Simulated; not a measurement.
Fe₆O₁₁ (slab)

Input

```
crystal:
  lattice:
    - [5.1753166757, 0.0, 0.0]
    - [0.0, 5.5246812485, 0.0]
    - [0.0, 0.0, 27.7972384933]
  atoms:
    - { symbol: O, position: [0.1513511481, 0.3978044081, 0.2698109743], spin: 0.41 }
    - { symbol: O, position: [0.3486488519, 0.8978044081, 0.2698109743], spin: 0.41 }
    - { symbol: O, position: [0.651351148, 0.224670777, 0.3233263548], spin: 0.41 }
    - { symbol: O, position: [0.8486488519, 0.724670777, 0.3233263548], spin: 0.41 }
    - { symbol: Fe, position: [0.5, 0.8696342034, 0.3359802188], spin: 4.39 }
    - { symbol: Fe, position: [0.0, 0.3696342034, 0.3359802188], spin: 4.39 }
    - { symbol: O, position: [0.1972977039, 0.0918563889, 0.3643791097], spin: 0.41 }
    - { symbol: O, position: [0.3027022961, 0.5918563889, 0.3643791097], spin: 0.41 }
    - { symbol: Fe, position: [0.5, 0.3140785744, 0.3927780006], spin: 4.39 }
    - { symbol: Fe, position: [0.0, 0.8140785744, 0.3927780006], spin: 4.39 }
    - { symbol: O, position: [0.6513511481, 0.9590420007, 0.4054318646], spin: 0.41 }
    - { symbol: O, position: [0.8486488519, 0.4590420007, 0.4054318646], spin: 0.41 }
    - { symbol: O, position: [0.1513511481, 0.7859083696, 0.4589472451], spin: 0.41 }
    - { symbol: O, position: [0.348648852, 0.2859083696, 0.4589472451], spin: 0.41 }
    - { symbol: Fe, position: [0.0, 0.4308717959, 0.4716011091], spin: 4.39 }
    - { symbol: Fe, position: [0.5, 0.9308717959, 0.4716011091], spin: 4.39 }
    - { symbol: O, position: [0.6972977039, 0.6530939815, 0.5], spin: 0.41 }
    - { symbol: O, position: [0.8027022961, 0.1530939815, 0.5], spin: 0.41 }
    - { symbol: Fe, position: [0.0, 0.875316167, 0.5283988909], spin: 4.39 }
    - { symbol: Fe, position: [0.5, 0.375316167, 0.5283988909], spin: 4.39 }
    - { symbol: O, position: [0.151351148, 0.5202795933, 0.5410527549], spin: 0.41 }
    - { symbol: O, position: [0.3486488519, 0.0202795933, 0.5410527549], spin: 0.41 }
    - { symbol: O, position: [0.6513511481, 0.3471459622, 0.5945681354], spin: 0.41 }
    - { symbol: O, position: [0.8486488519, 0.8471459622, 0.5945681354], spin: 0.41 }
    - { symbol: Fe, position: [0.5, 0.9921093885, 0.6072219994], spin: 4.39 }
    - { symbol: Fe, position: [0.0, 0.4921093885, 0.6072219994], spin: 4.39 }
    - { symbol: O, position: [0.1972977039, 0.214331574, 0.6356208903], spin: 0.41 }
    - { symbol: O, position: [0.3027022961, 0.714331574, 0.6356208903], spin: 0.41 }
    - { symbol: Fe, position: [0.5, 0.4365537596, 0.6640197812], spin: 4.39 }
    - { symbol: Fe, position: [0.0, 0.9365537596, 0.6640197812], spin: 4.39 }
    - { symbol: O, position: [0.6513511481, 0.0815171859, 0.6766736452], spin: 0.41 }
    - { symbol: O, position: [0.8486488519, 0.5815171859, 0.6766736452], spin: 0.41 }
    - { symbol: O, position: [0.151351148, 0.9083835548, 0.7301890257], spin: 0.41 }
    - { symbol: O, position: [0.348648852, 0.4083835548, 0.7301890257], spin: 0.41 }
basis:
  ecutwfc: 420
kpoints:
  mp_grid: { grid: [5, 5, 1] }
hamiltonian:
  xc: pbe
  hubbard: { sites: [{ species: Fe, l: d, u_eff: 5.3 }] }
scf:
  occupations: { method: gaussian, width: 0.05 }
output:
  forces: true
  stress: true
  eigenvalues: true
  populations: true
  write_density: true
  write_potential: true
  elf: true
  volumetric_format: npy
magnetization:
  spin_polarized: true
efield:
  axis: 3
  dipole_correction: true
```

Run with:

```sh
dft run input.yaml --threads 8 --pin off --max-ram 22528MiB --backend cpu --events-out ev --progress --plain --runs-dir out
```

Not relaxed (largest force 1.5 eV/Å); the SCF solution may not be the lowest one; Hubbard U of 5.3 eV on Fe d only; the program warned that another magnetic order may lie lower and a starting moment wasn't kept; spin-polarised.

Computed with DFT PBE+U, scalar-relativistic, plane waves, PAW.

In a PAW calculation such maps are meaningful between the atoms, not at the nuclei.

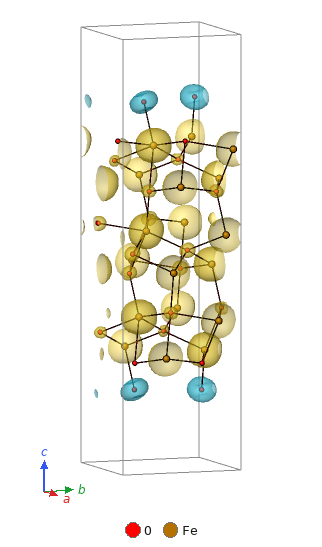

Figure 1. Isosurfaces of the spin density at +0.4 (yellow) and −0.4 e/Å³ (cyan), seen slightly off an axis. Sticks mark near contacts.

**Which atoms carry the moments, and with what signs?**

The spin density sits on O: −1.1 μB (×4); Fe: +3.9 μB (×12) in one cell of 34 atoms, with smaller moments on other sites: O (up to +0.36 μB): ferrimagnetic (opposed moments on unlike sites) in this solution. The cell of the calculation (34 atoms) carries 52.0 μB of net spin moment.

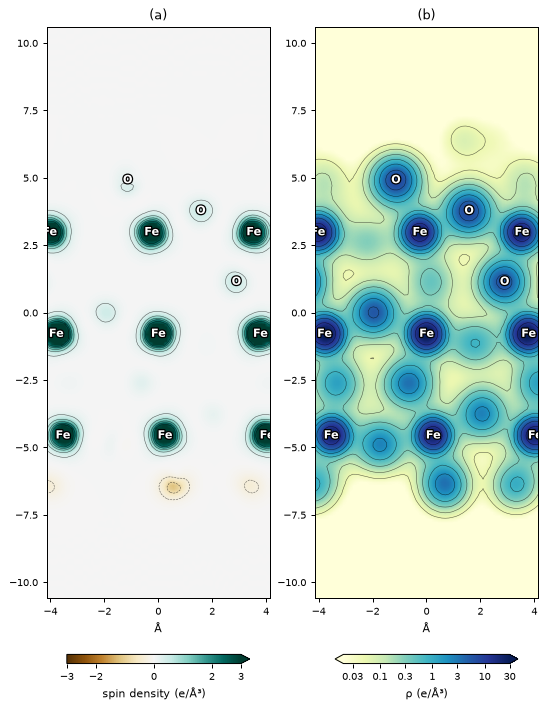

Figure 2. (a) magnetisation density (up minus down); (b) valence electron density on the (110) plane of the calculation cell, a cut from vacuum to vacuum.

**What does the map show?**

- The section cuts through Fe and O sites.
- Atoms just off the plane (O, 0.3 Å away) can leave unmarked features too.
- Fe–O (2.01 Å): ρ is about 0.61 e/Å³ halfway.
- Fe–O (2.14 Å): ρ is about 0.45 e/Å³ halfway.
- The density dies away to nearly zero in the vacuum.

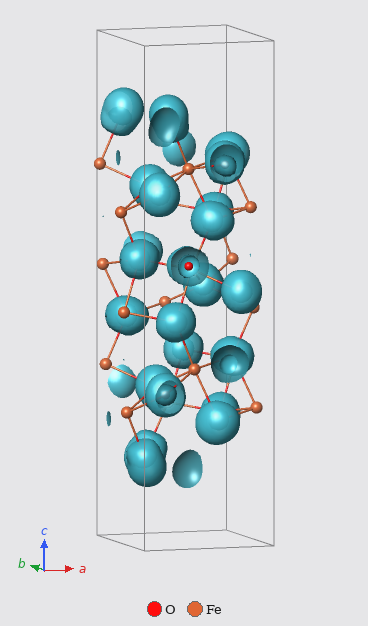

Figure 3. Isosurface of the ELF at 0.75 (cyan), seen slightly off an axis. Core shells and regions of very low density are left out. Sticks mark near contacts.

**What do the ELF domains correspond to?**

At this value the surface marks out 22 regions wrapped around O (the valence shell of each), counted in one cell of 34 atoms. Counts are for one cell; the picture repeats the cell along the surface.


Fe–O (2.01 Å): the ELF peaks at about 0.85 in the valence shell of O, 0.6 Å from its nucleus, and is about 0.20 at the midpoint; no localised pair shows between them. Fe–O (2.14 Å): the ELF peaks at about 0.85 in the valence shell of O, 0.6 Å from its nucleus, and is about 0.20 at the midpoint (no localised pair shows between them).

Timing: a run of the PBE+U single point behind this (34 atoms in its input) took 1.9 min on 8 threads of AMD EPYC 9R45 (Zen 5), with a peak memory of 7.5 GiB. The host was shared, and the program was a development build.
